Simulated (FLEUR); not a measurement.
## A series of single points on C

System: C (P6₃/mmc, 4 atoms in the cell).
Method: Kohn-Sham DFT of a periodic cell, PW91, all-electron, no spin polarisation (FLEUR MaX-R8.1 (later development tree)).

The 5 runs differ only in the geometry, by an even scaling of the cell at fixed fractional positions. The structure derives from an entry of the Crystallography Open Database.

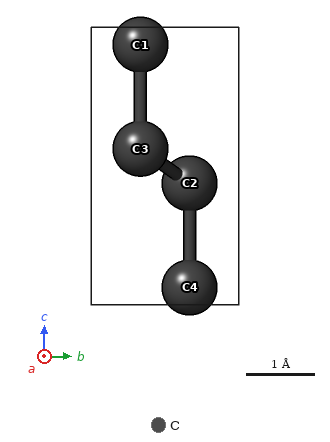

Figure 1. The structure of run 3 (ball-and-stick view of the cell of the calculation, along the a axis; atoms are numbered from 1 in the order of the input).

### Input of run 3
```
<?xml version="1.0" encoding="UTF-8" standalone="no"?>
<fleurInput fleurInputVersion="0.39">
   <comment>
      C                                                                                                   
   </comment>
   <calculationSetup>
      <cutoffs Kmax="5.5" Gmax="17.0" GmaxXC="17.0" numbands="0"/>
      <scfLoop itmax="60" minDistance="0.00001" maxIterBroyd="15" imix="Anderson" alpha="0.05" precondParam="0.0" spinf="2.0" sdNocoIR="T"/>
      <coreElectrons ctail="T" frcor="F" kcrel="0" coretail_lmax="0"/>
      <xcFunctional name="pw91" relativisticCorrections="F"/>
      <magnetism jspins="1"/>
      <soc l_soc="F" theta="0.0" phi="0.0" spav="F"/>
      <expertModes spex="0" secvar="F"/>
      <geometryOptimization l_f="F" forcealpha="1.0" forcemix="BFGS" epsdisp="0.00001" epsforce="0.00001"/>
      <ldaU l_linMix="F" mixParam="0.05" spinf="1.0"/>
   </calculationSetup>
   <cell>
      <bzIntegration valenceElectrons="16.0" mode="hist" fermiSmearingEnergy="0.00183747">
         <kPointListSelection listName="default-1"/>
         <!-- k-points included here -->
         <xi:include xmlns:xi="http://www.w3.org/2001/XInclude" href="kpts.xml"> </xi:include>
      </bzIntegration>
      <!-- symmetry operations included here -->
      <xi:include xmlns:xi="http://www.w3.org/2001/XInclude" href="sym.xml"> </xi:include>
      <bulkLattice scale="1.0000000000">
         <bravaisMatrix>
            <row-1>    4.7660782588536597     0.0000000000000000     0.0000000000000000</row-1>
            <row-2>   -2.3830391294268298     4.1275448486208255     0.0000000000000000</row-2>
            <row-3>    0.0000000000000000     0.0000000000000000     7.7830260167775593</row-3>
         </bravaisMatrix>
      </bulkLattice>
   </cell>
   <atomSpecies>
      <species name="Carbon (C)" element="C" atomicNumber="6">
         <mtSphere radius="1.31" gridPoints="447" logIncrement="0.023"/>
         <atomicCutoffs lmax="8" lnonsphr="6"/>
         <electronConfig flipSpins="F">
            <coreConfig>(1s1/2)</coreConfig>
            <valenceConfig>(2s1/2) (2p1/2) (2p3/2)</valenceConfig>
            <stateOccupation state="(2p1/2)" spinUp="0.333333" spinDown="0.333333"/>
            <stateOccupation state="(2p3/2)" spinUp="0.666667" spinDown="0.666667"/>
         </electronConfig>
         <energyParameters s="2" p="2" d="3" f="4"/>
         <lo type="SCLO" l="0" n="2" eDeriv="2"/>
         <lo type="SCLO" l="1" n="2" eDeriv="2"/>
         <lo type="SCLO" l="2" n="3" eDeriv="2"/>
      </species>
   </atomSpecies>
   <atomGroups>
      <atomGroup species="Carbon (C)">
         <relPos label="                   1">-1.000/3.000 1.000/3.000 -1.000/16.000</relPos>
         <relPos label="                   2">1.000/3.000 -1.000/3.000 7.000/16.000</relPos>
         <relPos label="                   3">-1.000/3.000 1.000/3.000 -7.000/16.000</relPos>
         <relPos label="                   4">1.000/3.000 -1.000/3.000 1.000/16.000</relPos>
         <force calculate="T" relaxXYZ="TTT"/>
      </atomGroup>
   </atomGroups>
   <output dos="F" band="F" slice="F">
      <checks vchk="F" cdinf="F"/>
      <bandDOS minEnergy="-.5*Htr" maxEnergy="0.5*Htr" sigma="0.015" storeEVData="T"/>
      <vacuumDOS vacdos="F" integ="F" star="F" nstars="0" locx1="0.0" locy1="0.0" locx2="0.0" locy2="0.0" nstm="0" tworkf="0.0"/>
      <unfoldingBand unfoldBand="F" supercellX="1" supercellY="1" supercellZ="1"/>
      <plotting iplot="0" polar="F">
         <plot TwoD="T" vec1="  1.0  0.0  0.0" vec2="  0.0  1.0  0.0" vec3="  0.0  0.0  1.0" zero="  0.0  0.0  0.0" file="plot"/>
      </plotting>
      <chargeDensitySlicing numkpt="0" minEigenval="0.0" maxEigenval="0.0" nnne="0" pallst="F"/>
      <specialOutput eonly="F"/>
      <moessbauerParams electricFieldGradient="T" isomerShift="T" coreHyperfine="T" valenceHyperfine="T"/>
      <magneticCircularDichroism mcd="F" energyLo="-10.0" energyUp="0.0"/>
   </output>
  <!-- We include the file relax.xml here to enable relaxations (see documentation) -->
  <xi:include xmlns:xi="http://www.w3.org/2001/XInclude" href="relax.xml"> <xi:fallback/> </xi:include>
</fleurInput>
```

Command:
```bash
inpgen -f crystal.txt -profile fastHighL; fleur_MPI
```

Run 2 has the same physical settings and fractional positions; its lattice vectors (Å) are:
```
   2.488013    0.000000    0.000000
  -1.244007    2.154683    0.000000
   0.000000    0.000000    4.062936
```

### Results, with one run withheld

```tsv
run	volume per atom (Å³)	free energy per atom, from the lowest run given (meV)	gap on the mesh (eV)
1	5.332	37.39	3.23
2	5.445	?	?
3	5.672	0.00	3.43
4	5.899	7.70	3.55
5	6.012	19.65	3.60
```

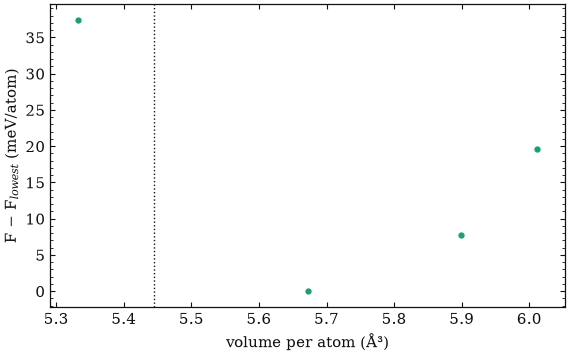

Figure 2. Free energy per atom of the runs given; the dotted line marks run 2.

Fit the runs given and predict run 2.

A quadratic polynomial in V^(−2/3) (the Birch–Murnaghan form), fitted to the 4 runs given, misses them by at most 0.05 meV per atom. With x = V^(−2/3) − 0.31270 Å⁻², it reads F = −0.33201 − 128 x + 1.7742e+05 x² (meV per atom). At run 2 it gives 17.52 meV per atom, and the run itself gives 17.55. The fit has its minimum at 5.709 Å³ per atom, where V d²F/dV² gives 434 GPa. Cell shape and fractional positions are held, so this is the stiffness under even scaling; the relaxed bulk modulus wasn't computed. The gap on the mesh goes, without turning, from 3.23 eV in run 1 to 3.60 eV in run 5; run 2 has 3.30 eV. These are gaps of this functional on this mesh, which can miss the band edges; they aren't the measured gap.

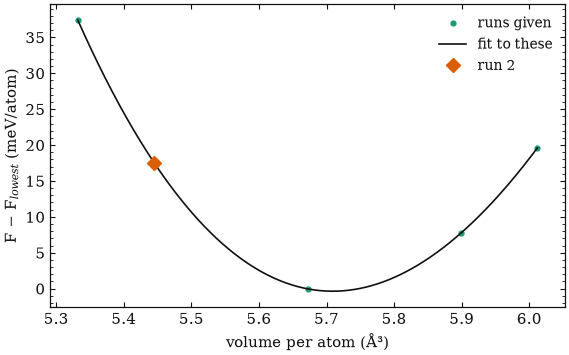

Figure 3. The fit and the withheld run.

### Output (run 2)
```
Welcome to FLEUR        (www.flapw.de)
      MaX-Release 8.1          (www.max-centre.eu)

 ========== k-point set info ==========
 Selected k-point list: default-1
 k-point list type: mesh
 12 x 12 x 7
 Number of k points: 76

 ------------Calculation Setup---------------------------
 Number of MPI-tasks      :            1
 Number of PE/node        :            1
 Number of OMP-threads    :            1
 Most efficient MPI parallelization for:
           1           2           4          19          38          76
 Additional eigenvalue parallelization possible
 Number of basis functions:          488
 Approximate size of matrices (H+S) per k-point:         0.004 GB
 --------------------------------------------------------

 Iteration:     1   Distance:      27.22639690 me/bohr^3

 Iteration:     2   Distance:      25.65051010 me/bohr^3

 Iteration:     3   Distance:       3.97062322 me/bohr^3

 Iteration:     4   Distance:       1.50414207 me/bohr^3

 Iteration:     5   Distance:       0.32425734 me/bohr^3

 Iteration:     6   Distance:       0.03627604 me/bohr^3

 Iteration:     7   Distance:       0.01473764 me/bohr^3

 Iteration:     8   Distance:       0.00073570 me/bohr^3

 Iteration:     9   Distance:       0.00046282 me/bohr^3

 Iteration:    10   Distance:       0.00009212 me/bohr^3

 Iteration:    11   Distance:       0.00001452 me/bohr^3

 Iteration:    12   Distance:       0.00000249 me/bohr^3

 ********************************************************************
 Run finished successfully
 Stop message:
   all done
 ********************************************************************
```

Cost: 5 timed runs behind this (PW91 equation of state; inputs of 4 atoms) took 51 to 58 s of wall time each (median 52 s), on one thread of Arm Neoverse V1. The hosts were shared with other jobs.
